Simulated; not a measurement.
# Which axis? Three views of SeO₂

SeO₂, tetragonal, space group P4₂/mbc (No. 135), a = 8.780 Å and c = 5.208 Å. The picture shows the structure after relaxing cell and atoms with PBE.

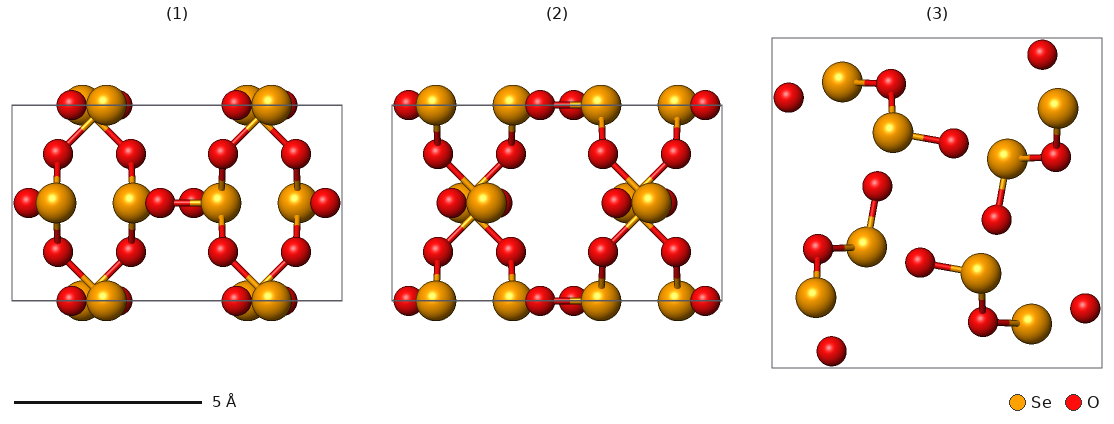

## Questions

1. Which panel looks down c?

## Answers

1. Panel (3). Down c the outline of a tetragonal cell is a square, 8.78 Å on a side. The other two show rectangles of 8.78 by 5.21 Å.

Atoms that lie behind one another merge in such a view: the 32 balls drawn show at 32 places down a, 32 places down b and 20 places down c.

The structure is taken as given: this run doesn't tell whether it is the form that the compound takes at room conditions.

The run (cell relaxation, PBE, SeO2, 24 atoms, k-mesh 4×4×5, cutoff 420 eV) took 3.5 min on 4 threads of Intel Xeon Platinum 8488C (Sapphire Rapids), shared host.
